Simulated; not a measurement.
# Structure of Ca₃Pd

Ca₃Pd in the orthorhombic space group Pnma, with a = 7.662 Å, b = 9.598 Å and c = 6.533 Å. Cell and atoms were relaxed with PBEsol.

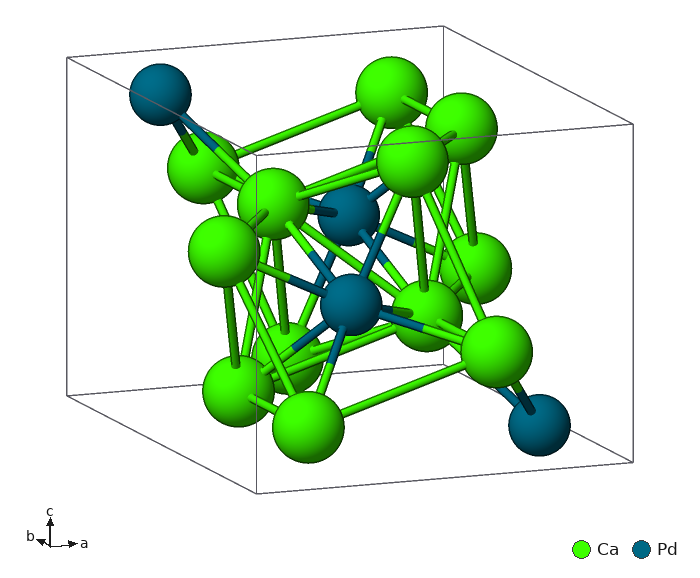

Thin lines mark the conventional cell.

Of the 12 Ca atoms in the cell, 8 have 11 Ca and three Pd neighbours, 2.95–4.00 Å away. The other 4 have two Pd neighbours, 2.87–2.94 Å away. Each Pd has six Ca neighbours, 2.87–3.03 Å away, at the corners of a trigonal prism.

The conventional cell holds 4 formula units in 480.4 Å³, which makes a density of 3.13 g/cm³. The run says nothing on whether this crystal structure is the stable one.

Cost of the run (cell relaxation, PBEsol, Ca3Pd, 16 atoms, k-mesh 5×4×6, cutoff 420 eV): 3.8 min of wall time on 4 threads of Arm Neoverse V1, shared host.
